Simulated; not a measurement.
# The vacancy V_Al in Al2O3 (R-3c) at charge −1, part 2 of 2

One charge state (−1) of a vacancy in Al2O3 (R-3c), run in a cell of 80 host atoms with 1 Al taken out.

Plane-wave PAW DFT, PBEsol; relaxation and single points of a defect supercell at fixed charge in a uniform background.

So far: Set-up; Geometry, PBEsol.

### Step 3. Single point on the relaxed structure

Level of this step: plane-wave PAW DFT, PBEsol; single point of a charged defect supercell on the structure relaxed with PBEsol.

The relaxed structure is kept and the sampling changed to a 2×2×2 shifted mesh. This run also reports how far each state near the gap is spread.

The sampling is now a 2×2×2 shifted mesh.

Contents of qm1.point/input.yaml:

```yaml
crystal:
  checkpoint: "../qm1.relax.run"
  host: checkpoint
total_charge: -1
basis:
  ecutwfc: 420
  xc_grid: 2
hamiltonian:
  xc: pbesol
kpoints:
  mp_grid: { grid: [2, 2, 2], shift: [0.5, 0.5, 0.5] }
scf:
  occupations: { method: fermi_dirac, width: 0.01 }
  max_iter: 60
output:
  forces: true
  eigenvalues: true
  charged_corrections:
    epsilon: [3.3, 3.3, 3.26]
    static_epsilon: [9.72, 9.72, 11.81]
    defect_position: [0.426048, 0.426048, 0.426048]
  eigenstates: { localisation: true }
  populations: true
  band_densities: [{ bands: [v1, v1] }, { bands: [c1, c1] }]
  write_density: true
  write_potential: true
  volumetric_format: npy
checkpoint:
  read: "../qm1.relax.run"
  write: "../qm1.point.run"
  compress: false
  write_wavefunctions: false
  write_every: 100000
```

Launch:

```
$ dft run input.yaml --threads 8 --pin off --max-ram 22609MiB --backend cpu --events-out ev --progress --plain --runs-dir out
```

Numbers of over 12 decimals in the logs are rounded to 6 here.

Output:

```text
[...]
crystal.checkpoint: the structure is that of <dir>, a `relax` run, at its step 7: its result, under pbesol at a charge of -1 e; 79 atoms read, 0 with a starting moment; crystal.structure_sha256 for this input is
[...]
Crystal: 79 atoms, lattice volume = 684.980 Å³
Basis set: ecut = 420 eV, 13367 PW (Γ), exchange–correlation on 144×144×144 points (8 copies of the dense FFT grid, shifted against one another)
Bands: 270, of which v1, the nominal top of the filled ones, is band 191 counted from 1 (190 counted from 0)
Symmetry: 1 space group operations
[...]
k-points: 4 of 8 (time reversal used)
[...]
Stability of the state it starts from, as read at its close in the unpolarized treatment: not read negative (Ritz values of 1 − χ₀K, real part plus size of imaginary part, from 1.2 to 18, by its mixing steps under no symmetry)
[...]
SCF iter   9: F=-43286.112190 eV  HF=-43286.112190 eV  |F-HF|=1.39e-8  |Δ(HF+E_count)|=   5.63e-9  Δρ=1.06e-6  dr2=1.48e-8  ethr=2.62e-11  ⟨swp⟩=17.2  Hψ=7251  notcnv=0
SCF 1 converged in 9 iterations: F = -43286.112190 eV  dr2 = 1.48e-8
[...]
SCF converged after 9 iterations
Free energy (F): -43286.112190 eV
[...]
Internal energy: -43286.104334 eV  (E = F + TS)
E sigma→0 (E₀):  -43286.108262 eV
Entropy (-TS):   -0.007856 eV (-0.099 meV/atom)
Fermi energy:    7.524531 eV
[...]
--- Forces (eV/Å), atoms counted from 1 ---
  atom   1  Al     0.00159598    -0.00029483    -0.01193820
  atom   2  Al    -0.00211766     0.00036128     0.03218858
  [... 14 atoms left out ...]
  atom  17  O      0.02839662    -0.00313269     0.03049683
  [... 1 atom left out ...]
  atom  19  O     -0.00480777     0.02386023     0.00045782
  [... 4 atoms left out ...]
  atom  24  O     -0.01964192    -0.02653853     0.03379637
  atom  25  O      0.02002417    -0.00790967     0.00005757
  [... 6 atoms left out ...]
  atom  32  Al     0.05908843     0.02776022     0.03266253
  [... 13 atoms left out ...]
  atom  46  O     -0.01328034     0.02887287     0.03095879
  [... 1 atom left out ...]
  atom  48  O     -0.01571854    -0.01585410    -0.00097313
  [... 3 atoms left out ...]
  atom  52  Al    -0.05051603     0.03982170     0.04190586
  [... 9 atoms left out ...]
  atom  62  Al    -0.00663238    -0.06616495     0.03511048
  [... 17 atoms left out ...]
  max |Σ_I F_I| component: 3.02e-5 eV/Å
[...]
F Makov-Payne    = n/a  (the rows are of the electrons' constant alone; dft place-levels tells what screens the charge)
[...]
--- Band table (eV) ---
[...]
[... further k-points left out ...]
--- Löwdin populations: 79 sites ---
  site symbol       q [e]
     0     Al      1.7416
     1     Al      1.7442
  [... 14 atoms left out ...]
    16      O      6.7456
  [... 1 atom left out ...]
    18      O      6.6941
  [... 4 atoms left out ...]
    23      O      6.7454
    24      O      6.6941
  [... 6 atoms left out ...]
    31     Al      1.7279
  [... 13 atoms left out ...]
    45      O      6.7454
  [... 1 atom left out ...]
    47      O      6.6939
  [... 3 atoms left out ...]
    51     Al      1.7279
  [... 9 atoms left out ...]
    61     Al      1.7279
  [... 17 atoms left out ...]
  spilling = 0.008150 (of n_electrons = 382.000000)
--- Band densities, each state counted as filled ---
  window                                       electrons  max residual (eV)  cut levels
  bands: [v1, v1]                               2.000000             3.1e-9           0
  bands: [c1, c1]                               2.000000             2.0e-7           0
```

It took 41 s on 8 threads of Arm Neoverse V2, shared host; peak memory 3.6 GiB; 4.8 min of CPU time.

Under PBEsol at a 2×2×2 shifted mesh the largest force component on this structure is 0.07 eV/Å.

From eigenstates.tsv, first k-point; energies on the run's zero. The participation number counts the atoms that a state is spread over, of 79; bands count from 0.

```tsv
spin	band	energy (eV)	occupation	participation	largest share on	share
both	185	7.055	2.00	20.4	O48	0.11
both	186	7.100	2.00	35.0	O9	0.07
both	187	7.384	2.00	11.7	O17	0.16
both	188	7.393	2.00	17.8	O17	0.11
both	189	7.422	2.00	8.8	O46	0.19
both	190	7.510	1.63	8.5	O19	0.19
both	191	7.574	0.01	13.6	O48	0.13
both	192	13.668	0.00	77.6	O36	0.02
both	193	15.138	0.00	77.2	O14	0.02
both	194	16.136	0.00	65.1	Al21	0.02
both	195	16.357	0.00	55.4	O28	0.03
```

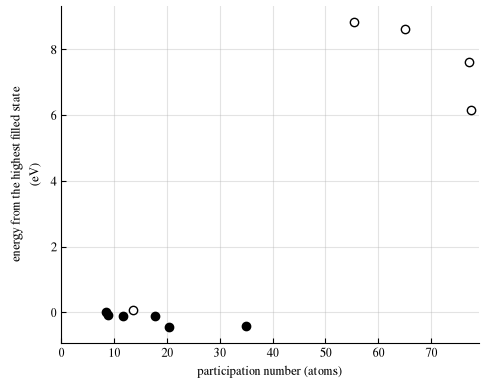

States next to the filling edge at the first k-point: energy against spread. Filled marks are occupied, open marks empty.

Valence electrons by atom (Löwdin), nearest atoms first, with the excess over far atoms of the same element, which can also hold differences between inequivalent host sites (the log counts sites from 0):

```tsv
atom	distance from the centre (Å)	electrons	excess
O48	2.02	6.694	-0.085
O25	2.02	6.694	-0.084
O19	2.02	6.694	-0.084
O46	2.12	6.745	-0.033
O17	2.12	6.746	-0.033
O24	2.12	6.745	-0.033
Al1	2.50	1.742	-0.002
Al52	2.68	1.728	-0.016
```

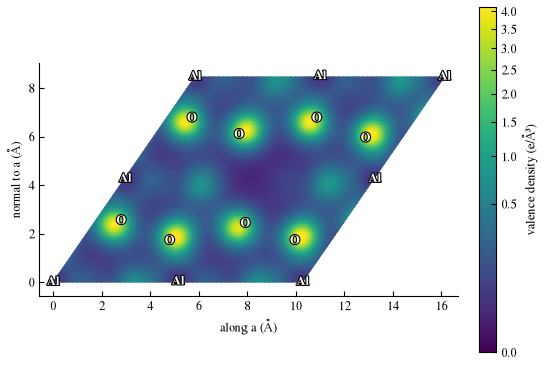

Valence density in the ac plane at fractional y = 0.426, through the centre, with atoms of O and Al within 0.45 Å of it. It is the smooth field of the valence electrons, not physical close to the nuclei. The colour scale is stretched toward low values.

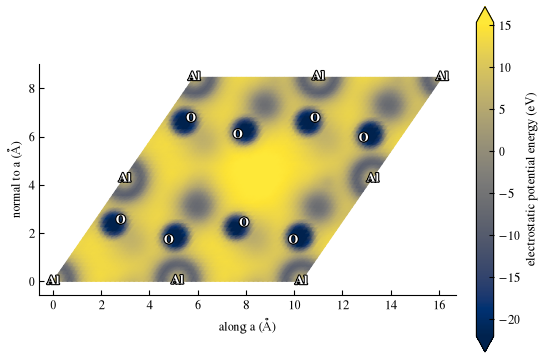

Electrostatic potential energy in the ac plane at fractional y = 0.426, through the centre, with atoms of O and Al within 0.45 Å of it. With pseudopotentials it is smooth inside the atoms' cores, unlike the true potential.

From the caveats of place-levels on the PBEsol run of this state at a 2×2×2 shifted mesh, each cut to its opening words:

- charge −1: it parts from the run at its places by a charge that spreads by about 2.2 Å along one vector (1.4 Å or more is wide), by its potential at epsilon [3.3, 3.3, [...]

### Step 4. Outcome

| Property | Result |
| --- | --- |
| charge | −1 |
| total moment | none, the run has no spin polarisation |
| energy over the lowest state of this charge, uncorrected | 0.19 eV |
| energy gained in the first finished relaxation of this state as set up | 3.41 eV, from the randomly displaced start |
| largest displacement from the ideal sites | 0.16 Å |
| atoms nearest to the centre | O 2.02, O 2.02, O 2.02, O 2.12, O 2.12, O 2.12 Å |
| correction by place-levels, image charge and alignment (PBEsol) | 0.56 eV |
| states at the filling edge | filled in part |

**Reading.** At charge −1 the cell relaxes by 3.41 eV from its start (a figure that depends in part on that start) in its first finished relaxation; after the last one (PBEsol) atoms stand up to 0.16 Å from the ideal sites. place-levels (PBEsol) holds charge −1 at 2 μB (lowest) and 0 μB (0.20 eV over the lowest), and puts (0/−1) at 0.57 eV and (−1/−2) at 1.16 eV above the valence top, with a gap of 6.03 eV. Another run of this charge, with another spin or start, lies 0.19 eV lower under PBEsol at a 2×2×2 shifted mesh, a margin that sampling or further relaxation can turn. The energy fell by 3.409 eV from the randomly displaced start; against the sites as typed, O19 ends farthest off, by 0.16 Å, once the mean shift is taken out. Under PBEsol at a 2×2×2 shifted mesh, some levels at the filling edge are filled in part, under a smearing of 0.01 eV. Limits: PBEsol makes the gap too small and tends to spread out bound carriers.

[Logs are printed without paths, hosts, clocks, repeated set-up lines and the standing remarks that a program may print on its own settings, such as how far it seeks lower states.]

[Hosts, paths, dates, database ids (printed as entryN), source tags and the programs' standing remarks are cut or masked in the printed files.]

[A defect's name tells the site on which it was built; relaxed atoms can leave that site.]

[For some hosts the program warned that the k-mesh of the response run may be too coarse for force constants and the static dielectric constant; such warnings are not shown here.]
